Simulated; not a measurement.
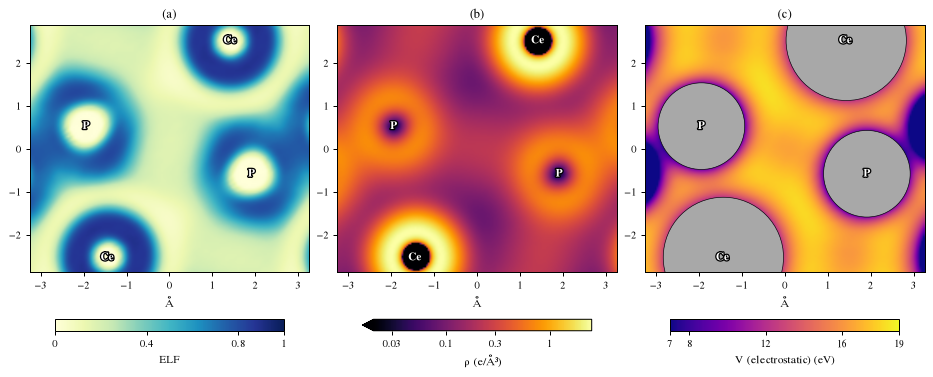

Figure 1: CeP$_{2}$Pd$_{2}$. (a) ELF; (b) valence pseudo-density; (c) electrostatic potential energy of an electron on the (11̄0) plane of the conventional cell. Grey discs cover the atomic cores in the potential map.

Space group P1; a structure from a database of computed crystals, not necessarily the ambient phase; changed on purpose from its base cell (atoms moved at random by about 0.05 A); computed pressure about −6 GPa in this cell; the SCF solution may not be the lowest one; no Hubbard U on the f states and no spin–orbit coupling; spin-polarised.

The calculation used an electronic-structure code, Kohn-Sham DFT of a periodic cell, PBEsol, built-in PAW.

The density is the valence pseudo-density of a PAW calculation; it isn't the true density close to the nuclei.

Interpret the plot.

The plane passes through Ce and P nuclei. Ce–P (3.10 Å): the density is about 0.19 e/Å³ at the midpoint; the ELF peaks at about 0.80 in the valence shell of P, 0.9 Å from its nucleus, and drops to about 0.15 between the two atoms. Ce–P (3.14 Å): the density is about 0.18 e/Å³ at the midpoint; the ELF peaks at about 0.75 in the valence shell of P, 0.9 Å from its nucleus, and drops to about 0.10 between the two atoms. Between the atoms the lowest density in this plane is 0.09 e/Å³. The features right at Ce lie inside the PAW spheres, where the map follows smoothed inner orbitals and isn't to be read closely. Outside the cores the potential energy rises away from the atoms and is highest about 1.8 Å from the nearest atoms; its zero is arbitrary.

How are the moments arranged in this solution?

Parallel moments, as they must be, since the calculation's own cell holds one magnetic site; site moments Ce: +0.5 μB in one cell of 5 atoms.

Timing: the PBEsol single point behind this (5 atoms in its input) took 8.7 min of wall time on 2 threads of Arm Neoverse N1, with a peak memory of 1.7 GiB. Launch command: `dft run input.yaml --threads 2 --pin off --max-ram 5632MiB --backend cpu --events-out ev --progress --plain --runs-dir out`. The host was shared, and the program was a development build.
